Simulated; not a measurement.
# H4OSSi2: reading failed and doubtful runs

3 inputs were typed for H4OSSi2. Each is run as it stands; the log then has to tell whether the result can be used.

The runs use an electronic-structure code, Gaussian basis; the settings change from run to run.

## (1) The relaxed structure

The geometry comes from an earlier relaxation with PBE0-D4 in a triple-zeta def2 set; it is a stationary point, not always the lowest conformer.

SMILES `O[SiH]1[SiH2]S1`, 8 atoms, charge 0, spin multiplicity 1.

Atoms are counted from 1 here; the program's logs count them from 0.

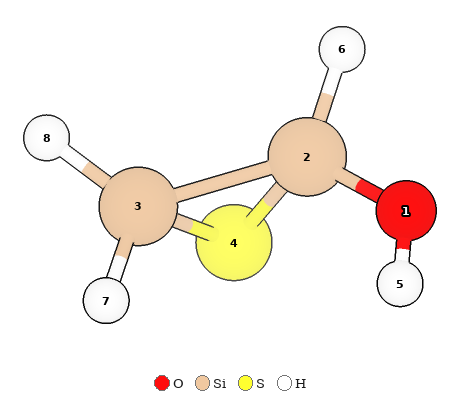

The geometry (oxygen red, silicon light orange, sulfur yellow, hydrogen white); atoms are numbered from 1 in the order of the file.

## (2) Try 1

File in.yaml:

```yaml
crystal:
  periodic: [false, false, false]
  atoms:
    - {symbol: O, position_ang: [-0.244048, 2.047091, -0.532755]}
    - {symbol: Si, position_ang: [-0.396915, 0.718360, 0.412484]}
    - {symbol: Si, position_ang: [0.648613, -1.243997, 0.097200]}
    - {symbol: S, position_ang: [-1.457315, -0.966258, -0.358406]}
    - {symbol: H, position_ang: [-0.028731, 1.907826, -1.457266]}
    - {symbol: H, position_ang: [-0.842248, 1.223481, 1.724486]}
    - {symbol: H, position_ang: [1.487533, -1.500901, -1.100007]}
    - {symbol: H, position_ang: [0.925311, -2.242702, 1.158464]}
basis:
  gaussian: {orbitals: def2-TZVPP, final_grid: {core_spheres: 5, valence_spheres: 4, degree: 11}}
magnetization: {spin_polarized: true, initial_magnetization: 6}
hamiltonian: {xc: {name: PBE0}}
output: {forces: true}
```

On the command line:

```
$ dft run in.yaml --threads 2 --pin off --events-out ev --progress --plain --max-ram 4352MiB
```

Standard output:

```text
Functional definition: PBE0
  name "PBE0"
  cite "Adamo & Barone, J. Chem. Phys. 110, 6158 (1999) doi:10.1063/1.478522"
  cite "Perdew, Burke & Ernzerhof, Phys. Rev. Lett. 77, 3865 (1996) doi:10.1103/PhysRevLett.77.3865"
  parent pbe
  parameter a = 0.25
  parameter kappa = 0.804
  parameter beta = 0.06672455060314922
  exchange = (1 - a)*pbe_x(kappa = kappa, mu = beta*pi^2/3) + a*exact_x
  correlation = pbe_c(beta = beta)
1284 factors; their error is unknown
mean field evaluation 1: about -28669.7194 eV, gradient 4.1e1 eV
mean field evaluation 2: about -28592.9191 eV, gradient 1.2e2 eV
mean field evaluation 4: about -28675.9067 eV, gradient 1.5e1 eV
mean field evaluation 8: about -28677.5184 eV, gradient 7.2e-1 eV
mean field evaluation 16: about -28677.5956 eV, gradient 7.8e-2 eV
mean field evaluation 32: about -28677.5963 eV, gradient 9.3e-5 eV
mean field -28677.59628011 eV, -1053.8822249210 hartree, gradient 2.4e-5 eV, S^2 12.009311; 6 other end points of the search recorded, 0 dependent functions left out
the calculation of the forces begins
reference -28677.59632822 eV, -1053.8822266891 hartree; 31, 25 occupied and 182, 188 virtual orbitals, 1284 factors
Total energy: -28677.59632822 eV, -1053.8822266891 hartree
Atom 0 at    -0.244048     2.047091    -0.532755 Å, force    -0.080706     1.393415    -0.039754 eV/Å
Atom 1 at    -0.396915     0.718360     0.412484 Å, force     1.674506     3.454116     1.174953 eV/Å
Atom 2 at     0.648613    -1.243997     0.097200 Å, force     5.271964    -0.943617     0.851101 eV/Å
Atom 3 at    -1.457315    -0.966258    -0.358406 Å, force    -7.728033    -4.170399    -3.141223 eV/Å
Atom 4 at    -0.028731     1.907826    -1.457266 Å, force     0.303013    -0.047436    -0.160874 eV/Å
Atom 5 at    -0.842248     1.223481     1.724486 Å, force     0.024927     1.215842     1.394294 eV/Å
Atom 6 at     1.487533    -1.500901    -1.100007 Å, force     0.479311    -0.328691    -0.492618 eV/Å
Atom 7 at     0.925311    -2.242702     1.158464 Å, force     0.055018    -0.573232     0.414121 eV/Å
Dipole moment:    -0.294669     0.095037    -0.255388 e Å
```

Run time: 24 s. Hardware: 2 threads of Arm Neoverse V2, shared host; peak memory 0.95 GiB.

**Diagnosis.** The run converged, but a converged run isn't a right one. The spin is set far too high for this molecule. It asks for 6 unpaired electrons; the ground state has 0. Its energy belongs to an excited spin state, not the ground state. To mend it, set initial_magnetization back to that of the ground state.

## (3) Try 2

File in.yaml:

```yaml
crystal:
  periodic: [false, false, false]
  atoms:
    - {symbol: O, position_ang: [-0.461184, 3.868443, -1.006762]}
    - {symbol: Si, position_ang: [-0.750062, 1.357504, 0.779483]}
    - {symbol: Si, position_ang: [1.225701, -2.350815, 0.183681]}
    - {symbol: S, position_ang: [-2.753928, -1.825964, -0.677289]}
    - {symbol: H, position_ang: [-0.054293, 3.605270, -2.753835]}
    - {symbol: H, position_ang: [-1.591619, 2.312044, 3.258807]}
    - {symbol: H, position_ang: [2.811031, -2.836292, -2.078714]}
    - {symbol: H, position_ang: [1.748585, -4.238094, 2.189181]}
basis:
  gaussian: {orbitals: cc-pVTZ-DK}
total_charge: 1
magnetization: {spin_polarized: true, initial_magnetization: 1}
hamiltonian: {xc: {name: BLYP}}
output: {forces: true}
```

The command is unchanged.

Standard output:

```text
Functional definition: BLYP
  name "BLYP"
  cite "Becke, Phys. Rev. A 38, 3098 (1988) doi:10.1103/PhysRevA.38.3098"
  cite "Lee, Yang & Parr, Phys. Rev. B 37, 785 (1988) doi:10.1103/PhysRevB.37.785"
  parameter beta = 0.0042
  parameter a = 0.04918
  parameter b = 0.132
  parameter c = 0.2533
  parameter d = 0.349
  exchange = b88_x(beta = beta)
  correlation = lyp_c(a = a, b = b, c = c, d = d)
1215 factors; their error is unknown
mean field evaluation 1: about -28672.1859 eV, gradient 9.4e1 eV
mean field evaluation 2: about -27786.9990 eV, gradient 1.7e2 eV
mean field evaluation 4: about -28442.3780 eV, gradient 1.1e2 eV
mean field evaluation 8: about -28739.6478 eV, gradient 4.0e0 eV
mean field evaluation 16: about -28741.4452 eV, gradient 2.3e-1 eV
mean field evaluation 32: about -28741.4464 eV, gradient 6.3e-6 eV
mean field evaluation 64: about -28741.3687 eV, gradient 9.1e-1 eV
mean field evaluation 96: about -28733.3264 eV, gradient 1.5e1 eV
mean field evaluation 128: about -28734.3252 eV, gradient 2.7e1 eV
mean field evaluation 160: about -28740.5782 eV, gradient 4.6e0 eV
mean field evaluation 192: about -28739.7467 eV, gradient 2.3e0 eV
mean field evaluation 224: about -28739.3359 eV, gradient 4.2e0 eV
mean field -28741.44642423 eV, -1056.2286744382 hartree, gradient 6.3e-6 eV, S^2 3.073096; 12 other end points of the search recorded, 0 dependent functions left out
the calculation of the forces begins
reference -28741.44696547 eV, -1056.2286943284 hartree; 28, 27 occupied and 160, 161 virtual orbitals, 1215 factors
Total energy: -28741.44696547 eV, -1056.2286943284 hartree
Relativity: scalar
Atom 0 at    -0.461184     3.868443    -1.006762 Å, force     0.659452    -1.190540    -2.361332 eV/Å
Atom 1 at    -0.750062     1.357504     0.779483 Å, force    -0.429001     0.662901     0.105410 eV/Å
Atom 2 at     1.225701    -2.350815     0.183681 Å, force     0.484598    -0.922025    -0.211360 eV/Å
Atom 3 at    -2.753928    -1.825964    -0.677289 Å, force     0.659481     0.460615     0.309659 eV/Å
Atom 4 at    -0.054293     3.605270    -2.753835 Å, force    -0.769591     0.386045     2.982901 eV/Å
Atom 5 at    -1.591619     2.312044     3.258807 Å, force     0.244876    -0.362129    -0.954042 eV/Å
Atom 6 at     2.811031    -2.836292    -2.078714 Å, force    -0.638991     0.213183     0.892605 eV/Å
Atom 7 at     1.748585    -4.238094     2.189181 Å, force    -0.210825     0.751950    -0.763841 eV/Å
Dipole moment:     0.805994     0.077838     0.123519 e Å
```

Run time: 51 s. Hardware: 2 threads of Arm Neoverse V2, shared host; peak memory 0.49 GiB.

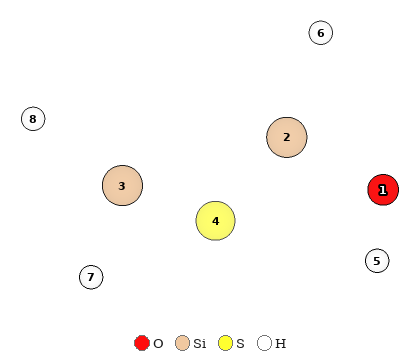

The geometry of this input.

What is wrong: It ended without an error, which proves nothing about the input. The coordinates are in bohr but typed as ångström. The shortest distance is 1.81 Å (O1–H5), against 0.96 Å in the relaxed molecule. It also asks for charge 1 and multiplicity 2, another species or state than the molecule above. Its energy is no property of the relaxed molecule. Cure: take the coordinates from the file in ångström, and set charge and spin to those of the species named.

## (4) Try 3

File in.yaml:

```yaml
crystal:
  periodic: [false, false, false]
  atoms:
    - {symbol: O, position_ang: [-0.244048, 2.047091, -0.532755]}
    - {symbol: Si, position_ang: [-0.396915, 0.718360, 0.412484]}
    - {symbol: Si, position_ang: [0.648613, -1.243997, 0.097200]}
    - {symbol: S, position_ang: [-1.457315, -0.966258, -0.358406]}
    - {symbol: H, position_ang: [-0.028731, 1.907826, -1.457266]}
    - {symbol: H, position_ang: [-0.842248, 1.223481, 1.724486]}
    - {symbol: H, position_ang: [1.487533, -1.500901, -1.100007]}
    - {symbol: H, position_ang: [0.925311, -2.242702, 1.158464]}
basis:
  gaussian: {orbitals: STO-3G, fitting: {mean_field: cc-pVTZ-jkfit}, final_grid: {core_spheres: 5, valence_spheres: 4, degree: 11}, point_charges: [{charge: 1.00, position_ang: [4.652, 0.648, 0.402]}]}
hamiltonian: {xc: {name: CCSD(T)}}
scf: {lower_state_search: light}
output: {forces: true}
```

Same command.

Standard output:

```text
Error: YAML parse error: error: line 14 column 19: hamiltonian.xc: no functional is named "CCSD(T)"; the names, which are not case-sensitive, are SVWN5, SPW92, PBE, PBE0, PBEsol, revPBE, revPBE0, RPBE, rPW86-PBE, HSE06, wPBEh, LC-wPBE, HISS, HF, BLYP, B3LYP, B3LYP5, BHLYP, CAM-B3LYP, r2SCAN, r2SCANh, r2SCAN0, r2SCAN50, B97, wB97, wB97X, wB97X-V, B97M-V, wB97M-V, B2PLYP, B2GP-PLYP, PBE0-DH, PBE-QIDH
  --> <input>:14:19
   |
12 | basis:
13 |   gaussian: {orbitals: STO-3G, fitting: {mean_field: cc-pVTZ-jkfit}, final_grid: {c…
14 | hamiltonian: {xc: {name: CCSD(T)}}
   |                   ^ hamiltonian.xc: no functional is named "CCSD(T)"; the names, which are not case-sensitive, are SVWN5, SPW92, PBE, PBE0, PBEsol, revPBE, revPBE0, RPBE, rPW86-PBE, HSE06, wPBEh, LC-wPBE, HISS, HF, BLYP, B3LYP, B3LYP5, BHLYP, CAM-B3LYP, r2SCAN, r2SCANh, r2SCAN0, r2SCAN50, B97, wB97, wB97X, wB97X-V, B97M-V, wB97M-V, B2PLYP, B2GP-PLYP, PBE0-DH, PBE-QIDH
15 | scf: {lower_state_search: light}
16 | output: {forces: true}
   |
```

It took 0.05 s on 2 threads of Arm Neoverse V2, shared host.

**Diagnosis.** The program refused the input. The method's name isn't one that the program takes here. To mend it, set xc to hf, put the coupled-cluster method under correlation, and drop any dispersion key, and remove the point charge.

## (5) Summary

```
try            level      ended                                                    cause    time
  1  PBE0/def2-TZVPP  converged           the spin is set far too high for this molecule    24 s
  2  BLYP/cc-pVTZ-DK  converged        the coordinates are in bohr but typed as ångström    51 s
  3   CCSD(T)/STO-3G    refused  the method's name isn't one that the program takes here  0.05 s
```

In words: 2 converged, 1 refused. A refusal costs next to no computing time. The dangerous case is the input that converges on a wrong geometry, charge, spin, basis or grid: often only a look at the input shows it.
